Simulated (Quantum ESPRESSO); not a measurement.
## Fixed-spin-moment curve of LiYbS2

Aim: the energy of LiYbS2 as a function of the total spin moment of its primitive cell.

Method: PBE; plane waves with SSSP 1.3 efficiency PBE potentials, no spin-orbit coupling, in Quantum ESPRESSO 7.5.

**1. The starting structure**

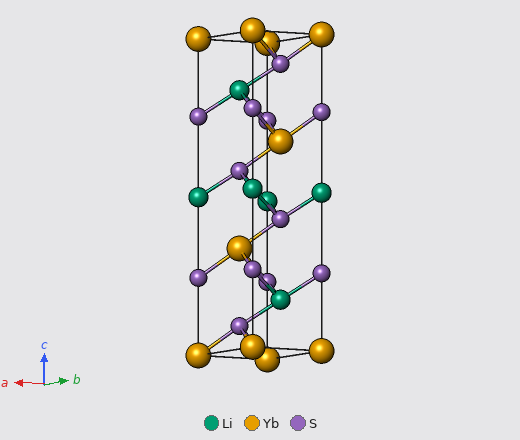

Start, viewed from a free direction; lithium teal, ytterbium orange, sulfur purple. This picture shows the conventional cell, with its axes. Bonds to atoms that aren't drawn are left out. Some periodic images of atoms are drawn too.

The cell comes from Materials Project 2023-11-01, a database of computed structures, and need not be the stable phase.

**2. The free run**

Input file pw.in:

```
&CONTROL
  calculation = 'scf'
  prefix = 'pwscf'
  outdir = './tmp'
  pseudo_dir = './pseudo'
  disk_io = 'nowf'
/
&SYSTEM
  ibrav = 0
  celldm(1) = 8
  nat = 4
  ntyp = 3
  ecutwfc = 50
  ecutrho = 400
  nbnd = 28
  occupations = 'smearing'
  smearing = 'fd'
  degauss = 0.00734986
  nspin = 2
  starting_magnetization(1) = 0
  starting_magnetization(2) = 0.0417
  starting_magnetization(3) = 0
/
&ELECTRONS
  conv_thr = 8d-09
  electron_maxstep = 150
  mixing_beta = 0.3
/
ATOMIC_SPECIES
Li      6.9400 li_pbe_v1.4.uspp.F.UPF
Yb    173.0540 Yb.paw.z_24.atompaw.wentzcovitch.v1.2.upf
S      32.0600 s_pbe_v1.4.uspp.F.UPF
CELL_PARAMETERS alat
   0.4704097113332    0.2715911734554    1.3885581411303
  -0.4704097113332    0.2715911734554    1.3885581411303
   0.0000000000000   -0.5431823469344    1.3885581411303
ATOMIC_POSITIONS crystal
Li      0.5000000000    0.5000000000    0.5000000000
Yb      0.0000000000    0.0000000000    0.0000000000
S       0.7547640000    0.7547640000    0.7547640000
S       0.2452360000    0.2452360000    0.2452360000
K_POINTS automatic
6 6 6 0 0 0
```

Started as:

```
$ OMP_NUM_THREADS=1 mpirun -n 4 pw.x -nk 4 -in pw.in > pw.out
```

What it wrote:

```text
Program PWSCF v.7.5 starts

     file Yb.paw.z_24.atompaw.wentzcovitch.v1.2.upf: wavefunction(s)  6S 0P 5D 0D 4F 0F renormalized
     Message from routine setup:
     using ibrav=0 with symmetry is DISCOURAGED, use correct ibrav instead

     K-points division:     npool     =       4
     Subspace diagonalization in iterative solution of the eigenvalue problem:

     G-vector sticks info
     --------------------
     sticks:   dense  smooth     PW     G-vecs:    dense   smooth      PW
     Sum        2691    1343    417                73481    25959    4485

     Using Slab Decomposition

     bravais-lattice index     =            0
     lattice parameter (alat)  =       8.0000  a.u.
     unit-cell volume          =     544.9758 (a.u.)^3
     number of atoms/cell      =            4
     number of atomic types    =            3
     number of electrons       =        39.00
     number of Kohn-Sham states=           28
     kinetic-energy cutoff     =      50.0000  Ry
     charge density cutoff     =     400.0000  Ry
     scf convergence threshold =      8.0E-09
     mixing beta               =       0.3000
     number of iterations used =            8  plain     mixing
     Exchange-correlation=  SLA  PW   PBX  PBC
                           (   1   4   3   4   0   0   0)

     celldm(1)=   8.000000  celldm(2)=   0.000000  celldm(3)=   0.000000
     celldm(4)=   0.000000  celldm(5)=   0.000000  celldm(6)=   0.000000

     crystal axes: (cart. coord. in units of alat)
               a(1) = (   0.470410   0.271591   1.388558 )
               a(2) = (  -0.470410   0.271591   1.388558 )
               a(3) = (   0.000000  -0.543182   1.388558 )

     reciprocal axes: (cart. coord. in units 2 pi/alat)
               b(1) = (  1.062903  0.613667  0.240057 )
               b(2) = ( -1.062903  0.613667  0.240057 )
               b(3) = (  0.000000 -1.227335  0.240057 )

     PseudoPot. # 1 for Li read from file:
     li_pbe_v1.4.uspp.F.UPF
     Pseudo is Ultrasoft, Zval =  3.0
     Generated by new atomic code, or converted to UPF format
     Using radial grid of  751 points,  5 beta functions with:
                l(1) =   0
                l(2) =   0
                l(3) =   0
                l(4) =   1
                l(5) =   1
     Q(r) pseudized with 10 coefficients,  rinner =    1.150   1.150   1.150

     PseudoPot. # 2 for Yb read from file:
     Yb.paw.z_24.atompaw.wentzcovitch.v1.2.upf
     Pseudo is Projector augmented-wave + core cor, Zval = 24.0
     Generated using ATOMPAW code
     Shape of augmentation charge: BESSEL
     Using radial grid of 1117 points,  8 beta functions with:
                l(1) =   0
                l(2) =   0
                l(3) =   1
                l(4) =   1
                l(5) =   2
                l(6) =   2
                l(7) =   3
                l(8) =   3
     Q(r) pseudized with 0 coefficients

     PseudoPot. # 3 for S  read from file:
     s_pbe_v1.4.uspp.F.UPF
     Pseudo is Ultrasoft + core correction, Zval =  6.0
     Generated by new atomic code, or converted to UPF format
     Using radial grid of  907 points,  6 beta functions with:
                l(1) =   0
                l(2) =   0
                l(3) =   1
                l(4) =   1
                l(5) =   2
                l(6) =   2
     Q(r) pseudized with  8 coefficients,  rinner =    1.300   1.300   1.300
                                                       1.300   1.300

     atomic species   valence    mass     pseudopotential
     Li                3.00     6.94000     Li( 1.00)
     Yb               24.00   173.05400     Yb( 1.00)
     S                 6.00    32.06000     S ( 1.00)

     Starting magnetic structure
     atomic species   magnetization
     Li              0.000
     Yb              0.042
     S               0.000

     12 Sym. Ops., with inversion, found

   Cartesian axes

     site n.     atom                  positions (alat units)
         1        Li     tau(   1) = (   0.0000000  -0.0000000   2.0828372  )
         2        Yb     tau(   2) = (   0.0000000   0.0000000   0.0000000  )
         3        S      tau(   3) = (   0.0000000  -0.0000000   3.1441011  )
         4        S      tau(   4) = (  -0.0000000  -0.0000000   1.0215733  )

     number of k points=    32  Fermi-Dirac smearing, width (Ry)=  0.0073
                       cart. coord. in units 2pi/alat
        k(    1) = (   0.0000000   0.0000000   0.0000000), wk =   0.0046296
        k(    2) = (   0.0000000  -0.2045558   0.0400095), wk =   0.0277778
        k(    3) = (   0.0000000  -0.4091116   0.0800191), wk =   0.0277778
        k(    4) = (   0.0000000   0.6136675  -0.1200286), wk =   0.0138889
        k(    5) = (  -0.1771505  -0.1022779   0.0800191), wk =   0.0277778
        [... 27 further k-points ...]

     Dense  grid:    73481 G-vectors     FFT dimensions: (  75,  75,  75)

     Smooth grid:    25959 G-vectors     FFT dimensions: (  54,  54,  54)

     Generating pointlists ...
     new r_m :   0.2616 (alat units)  2.0928 (a.u.) for type    1
     new r_m :   0.2704 (alat units)  2.1633 (a.u.) for type    2
     new r_m :   0.2616 (alat units)  2.0928 (a.u.) for type    3

     Initial potential from superposition of free atoms

     starting charge      38.5452, renormalised to      39.0000
     Starting wfcs are   45 randomized atomic wfcs
     Checking if some PAW data can be deallocated...

     Self-consistent Calculation

     iteration #  1     ecut=    50.00 Ry     beta= 0.30
     Davidson diagonalization with overlap
     ethr =  1.00E-02,  avg # of iterations =  5.3

     total energy              =   -1074.01051059 Ry
     estimated scf accuracy    <       0.86544637 Ry

     total magnetization       =     0.98 Bohr mag/cell
     absolute magnetization    =     1.02 Bohr mag/cell

     iteration #  2     ecut=    50.00 Ry     beta= 0.30
     Davidson diagonalization with overlap
     ethr =  2.22E-03,  avg # of iterations =  2.1

     total energy              =   -1074.10979493 Ry
     estimated scf accuracy    <       0.59827529 Ry

     total magnetization       =     0.04 Bohr mag/cell
     absolute magnetization    =     0.05 Bohr mag/cell

     iteration #  3     ecut=    50.00 Ry     beta= 0.30
     Davidson diagonalization with overlap
     ethr =  1.53E-03,  avg # of iterations =  2.0

     total energy              =   -1074.22611196 Ry
     estimated scf accuracy    <       0.21456980 Ry

     total magnetization       =     0.97 Bohr mag/cell
     absolute magnetization    =     0.97 Bohr mag/cell

     [... further iterations left out ...]

     iteration # 15     ecut=    50.00 Ry     beta= 0.30
     Davidson diagonalization with overlap
     ethr =  8.69E-11,  avg # of iterations =  3.6

     total energy              =   -1074.24407967 Ry
     estimated scf accuracy    <       0.00000047 Ry

     total magnetization       =     0.58 Bohr mag/cell
     absolute magnetization    =     0.58 Bohr mag/cell

     iteration # 16     ecut=    50.00 Ry     beta= 0.30
     Davidson diagonalization with overlap
     ethr =  8.69E-11,  avg # of iterations =  2.0

     total energy              =   -1074.24407976 Ry
     estimated scf accuracy    <       0.00000002 Ry

     total magnetization       =     0.58 Bohr mag/cell
     absolute magnetization    =     0.58 Bohr mag/cell

     iteration # 17     ecut=    50.00 Ry     beta= 0.30
     Davidson diagonalization with overlap
     ethr =  6.24E-11,  avg # of iterations =  2.0

     total energy              =   -1074.24407978 Ry
     estimated scf accuracy    <       0.00000001 Ry

     total magnetization       =     0.58 Bohr mag/cell
     absolute magnetization    =     0.58 Bohr mag/cell

     iteration # 18     ecut=    50.00 Ry     beta= 0.30
     Davidson diagonalization with overlap
     ethr =  3.71E-11,  avg # of iterations =  1.1

     Magnetic moment per site  (integrated on atomic sphere of radius R)
     atom   1 (R=0.262)  charge=  2.3366  magn=  0.0016
     atom   2 (R=0.270)  charge= 21.4777  magn=  0.4605
     atom   3 (R=0.262)  charge=  4.8253  magn=  0.0462
     atom   4 (R=0.262)  charge=  4.8253  magn=  0.0462

     End of self-consistent calculation

     [... lines left out ...]
     the Fermi energy is     7.2733 ev

!    total energy              =   -1074.24407980 Ry
     estimated scf accuracy    <          5.9E-09 Ry
     smearing contrib. (-TS)   =      -0.01377272 Ry
     internal energy E=F+TS    =   -1074.23030708 Ry

     The total energy is F=E-TS. E is the sum of the following terms:
     one-electron contribution =    -469.12706966 Ry
     hartree contribution      =     216.61997893 Ry
     xc contribution           =     -58.62672056 Ry
     ewald contribution        =    -276.33845502 Ry
     one-center paw contrib.   =    -486.75804076 Ry

     total magnetization       =     0.58 Bohr mag/cell
     absolute magnetization    =     0.58 Bohr mag/cell

     convergence has been achieved in  18 iterations

=------------------------------------------------------------------------------=
   JOB DONE.
=------------------------------------------------------------------------------=
```

Run time: 2.5 min. Hardware: 4 MPI ranks of Arm Neoverse V1, shared host; peak memory 1.2 GiB.

Spin moment in the atom's sphere by atom:

```csv
atom,spin moment in the atom's sphere (μB)
Li1,0.002
Yb2,0.461
S3,0.046
S4,0.046
```

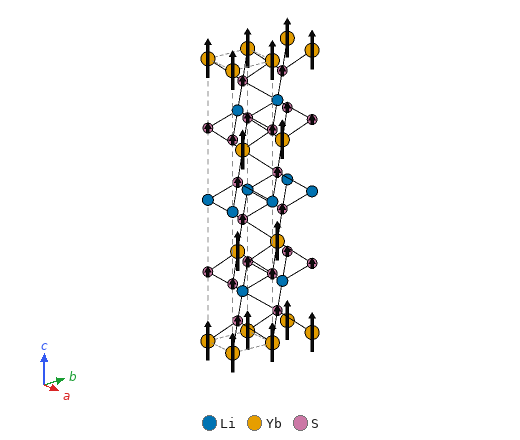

Spin moment in the atom's sphere as arrows, the longest 0.461 μB. Up and down stand for the sign. Arrows give size and sign along the axis of quantisation, drawn up and down the page. Each arrow also spans its atom, so small moments look longer than they are. Bonds to atoms that aren't drawn are left out. 1×2×1 conventional cells are drawn. Some periodic images of atoms are drawn too.

This step gave:

| Property | Result |
| --- | --- |
| smearing term TS | 0.1874 eV |
| magnetization | 0.58 μB |
| absolute magnetization | 0.583 μB |
| final state | ferromagnetic |

**3. Moment fixed at 0 μB**

The two spin channels are filled to separate Fermi energies, so that the total moment meets the target. Half of the up one less the down one is the slope dE/dM.

pw.in: that of step 2 with these lines changed.

```diff
@@ -14,3 +14,3 @@
   ecutrho = 400
-  nbnd = 28
+  nbnd = 29
   occupations = 'smearing'
@@ -20,4 +20,5 @@
   starting_magnetization(1) = 0
-  starting_magnetization(2) = 0.0417
+  starting_magnetization(2) = 0.0021
   starting_magnetization(3) = 0
+  tot_magnetization = 0
 /
```

What it wrote:

```text
     [... lines left out ...]
Program PWSCF v.7.5 starts
     [... lines left out ...]
     number of atoms/cell      =            4
     [... lines left out ...]
     number of electrons       =        39.00 (up:  19.50, down:  19.50)
     number of Kohn-Sham states=           29
     kinetic-energy cutoff     =      50.0000  Ry
     charge density cutoff     =     400.0000  Ry
     scf convergence threshold =      8.0E-09
     [... lines left out ...]
     12 Sym. Ops., with inversion, found
     [... lines left out ...]
     number of k points=    32  Fermi-Dirac smearing, width (Ry)=  0.0073
     [... lines left out ...]
     iteration # 17     ecut=    50.00 Ry     beta= 0.30
     [... lines left out ...]
     Magnetic moment per site  (integrated on atomic sphere of radius R)
     atom   1 (R=0.262)  charge=  2.3368  magn=  0.0000
     atom   2 (R=0.270)  charge= 21.4846  magn= -0.0000
     atom   3 (R=0.262)  charge=  4.8236  magn=  0.0000
     atom   4 (R=0.262)  charge=  4.8236  magn=  0.0000
     [... lines left out ...]
     the spin up/dw Fermi energies are     7.2789    7.2788 ev
!    total energy              =   -1074.24349514 Ry
     estimated scf accuracy    <          7.2E-09 Ry
     smearing contrib. (-TS)   =      -0.01489317 Ry
     [... lines left out ...]
     total magnetization       =    -0.00 Bohr mag/cell
     absolute magnetization    =     0.00 Bohr mag/cell
     convergence has been achieved in  17 iterations
```

Elapsed: 2.4 min, on 4 MPI ranks; peak memory 1.3 GiB.

Numbers from this step:

| Quantity | Value |
| --- | --- |
| magnetization | 0 μB |
| absolute magnetization | 0 μB |
| half the difference of the two Fermi energies | 0.1 meV |
| largest moment | 0 μB |

**4. Moment fixed at 0.148 μB**

pw.in: that of step 3 with these lines changed.

```diff
@@ -20,5 +20,5 @@
   starting_magnetization(1) = 0
-  starting_magnetization(2) = 0.0021
+  starting_magnetization(2) = 0.0062
   starting_magnetization(3) = 0
-  tot_magnetization = 0
+  tot_magnetization = 0.148
 /
```

What it wrote:

```text
     [... lines left out ...]
Program PWSCF v.7.5 starts
     [... lines left out ...]
     number of atoms/cell      =            4
     [... lines left out ...]
     number of electrons       =        39.00 (up:  19.57, down:  19.43)
     number of Kohn-Sham states=           29
     kinetic-energy cutoff     =      50.0000  Ry
     charge density cutoff     =     400.0000  Ry
     scf convergence threshold =      8.0E-09
     [... lines left out ...]
     12 Sym. Ops., with inversion, found
     [... lines left out ...]
     number of k points=    32  Fermi-Dirac smearing, width (Ry)=  0.0073
     [... lines left out ...]
     iteration # 24     ecut=    50.00 Ry     beta= 0.30
     [... lines left out ...]
     Magnetic moment per site  (integrated on atomic sphere of radius R)
     atom   1 (R=0.262)  charge=  2.3368  magn=  0.0002
     atom   2 (R=0.270)  charge= 21.4840  magn=  0.1359
     atom   3 (R=0.262)  charge=  4.8238  magn=  0.0046
     atom   4 (R=0.262)  charge=  4.8238  magn=  0.0046
     [... lines left out ...]
     the spin up/dw Fermi energies are     7.2652    7.2916 ev
!    total energy              =   -1074.24356945 Ry
     estimated scf accuracy    <          1.0E-09 Ry
     smearing contrib. (-TS)   =      -0.01481293 Ry
     [... lines left out ...]
     total magnetization       =     0.15 Bohr mag/cell
     absolute magnetization    =     0.15 Bohr mag/cell
     convergence has been achieved in  24 iterations
```

It took 3.2 min on 4 MPI ranks; peak memory 1.3 GiB.

Spin moment in the atom's sphere by atom:

```csv
atom,spin moment in the atom's sphere (μB)
Li1,0.000
Yb2,0.136
S3,0.005
S4,0.005
```

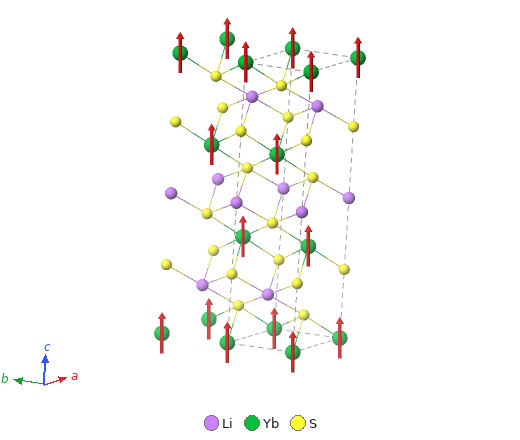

Spin moment in the atom's sphere as arrows, the longest 0.136 μB. Up and down stand for the sign. Arrows give size and sign along the axis of quantisation, drawn up and down the page. Bonds to atoms that aren't drawn are left out. 1×2×1 conventional cells are drawn. Some periodic images of atoms are drawn too.

Numbers from this step:

| Item | Value |
| --- | --- |
| magnetization | 0.148 μB |
| absolute magnetization | 0.149 μB |
| half the difference of the two Fermi energies | -13.2 meV |

**5. Moment fixed at 0.295 μB**

pw.in: that of step 4 with these lines changed.

```diff
@@ -20,5 +20,5 @@
   starting_magnetization(1) = 0
-  starting_magnetization(2) = 0.0062
+  starting_magnetization(2) = 0.0123
   starting_magnetization(3) = 0
-  tot_magnetization = 0.148
+  tot_magnetization = 0.295
 /
```

What it wrote:

```text
     [... lines left out ...]
Program PWSCF v.7.5 starts
     [... lines left out ...]
     number of atoms/cell      =            4
     [... lines left out ...]
     number of electrons       =        39.00 (up:  19.65, down:  19.35)
     number of Kohn-Sham states=           29
     kinetic-energy cutoff     =      50.0000  Ry
     charge density cutoff     =     400.0000  Ry
     scf convergence threshold =      8.0E-09
     [... lines left out ...]
     12 Sym. Ops., with inversion, found
     [... lines left out ...]
     number of k points=    32  Fermi-Dirac smearing, width (Ry)=  0.0073
     [... lines left out ...]
     iteration # 18     ecut=    50.00 Ry     beta= 0.30
     [... lines left out ...]
     Magnetic moment per site  (integrated on atomic sphere of radius R)
     atom   1 (R=0.262)  charge=  2.3368  magn=  0.0006
     atom   2 (R=0.270)  charge= 21.4827  magn=  0.2628
     atom   3 (R=0.262)  charge=  4.8241  magn=  0.0123
     atom   4 (R=0.262)  charge=  4.8241  magn=  0.0123
     [... lines left out ...]
     the spin up/dw Fermi energies are     7.2558    7.2972 ev
!    total energy              =   -1074.24376024 Ry
     estimated scf accuracy    <          3.2E-09 Ry
     smearing contrib. (-TS)   =      -0.01457533 Ry
     [... lines left out ...]
     total magnetization       =     0.30 Bohr mag/cell
     absolute magnetization    =     0.30 Bohr mag/cell
     convergence has been achieved in  18 iterations
```

It took 2.5 min on 4 MPI ranks; peak memory 1.3 GiB.

Numbers from this step:

| Quantity | Value |
| --- | --- |
| magnetization | 0.295 μB |
| absolute magnetization | 0.297 μB |
| half the difference of the two Fermi energies | -20.7 meV |
| largest moment | 0.2628 μB |

**6. All moments**

The runs not shown differ in the target, the start and the number of states alone. The point at 0.58 μB is the free run, entered with slope zero.

Table of energy over the lowest by total spin moment:

```csv
total spin moment (μB a cell),energy over the lowest (meV a cell)
0.000,7.95
0.148,6.94
0.295,4.35
0.443,1.36
0.580,0
0.590,0.00843
0.738,2.86
0.885,13.3
1.033,75.3
1.180,289
```

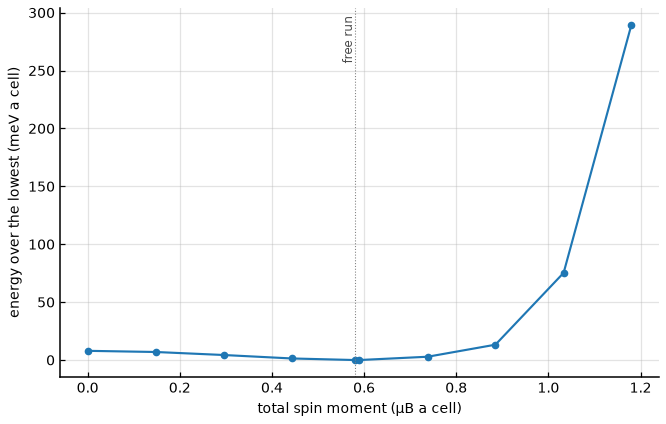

Energy over the lowest against total spin moment.

Table of dE/dM by total spin moment:

```csv
total spin moment (μB a cell),dE/dM (meV/μB)
0.000,0.0514
0.148,-13.2
0.295,-20.7
0.443,-17.2
0.580,0
0.590,1.90
0.738,40.4
0.885,108
1.033,1335
1.180,1546
```

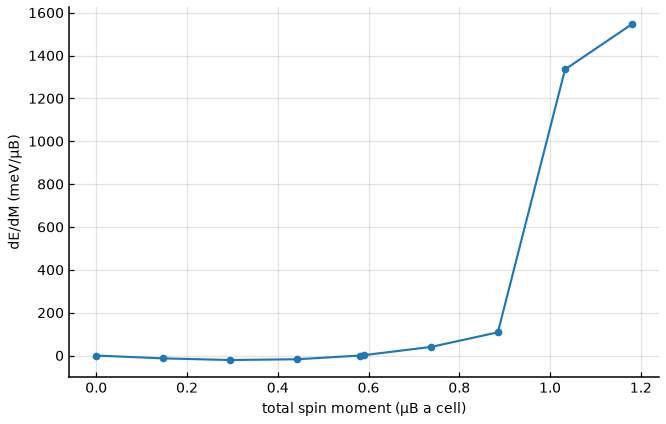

dE/dM against total spin moment.

The largest site moment by total spin moment:

```csv
total spin moment (μB a cell),largest site moment (μB)
0.000,2.5e-5
0.148,0.136
0.295,0.263
0.443,0.375
0.580,0.460
0.590,0.466
0.738,0.536
0.885,0.587
1.033,0.625
1.180,0.665
```

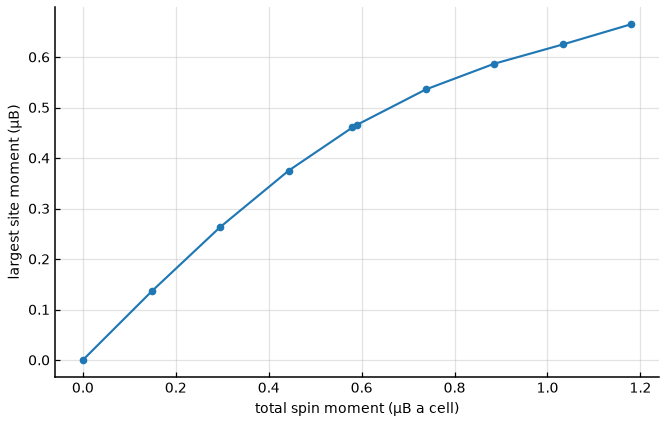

Largest site moment, plotted against total spin moment.

**7. What came out**

| Item | Value |
| --- | --- |
| moment of the free run | 0.58 μB a cell |
| energy at zero total moment | 7.95 meV a cell over the lowest |
| ΔE/ΔM² from the lowest point to 0.74 and to 0.29 μB | 115 and 53 meV/μB² |

At zero total moment the site moments vanish, so the 8.0 meV a cell is the energy of forming them. The points show one minimum alone. The cell holds one seeded atom, so opposed orders, which may lie lower, cannot form in it. Open 4f shells have many stationary orbital fillings, so the state need not be the lowest, and spin-only moments miss the orbital part. Without a U the 4f states are treated as itinerant, which they seldom are. Energies are free energies at an electronic temperature of 1160 K, which lowers moments and differences where the moments are itinerant.

[Logs and program files are shortened in this print: banners, set-up blocks, solver, clock and traceback lines can be left out without a mark of their own.]

[Logs are printed without paths, hosts, clocks, repeated set-up lines and the standing remarks that a program may print on its own settings, such as how far it seeks lower states.]

[Hosts, paths, dates, database ids (printed as entryN), source tags and the programs' standing remarks are cut or masked in the printed files.]

[Where a cell is said to come from a database of computed structures, the database is the Materials Project.]
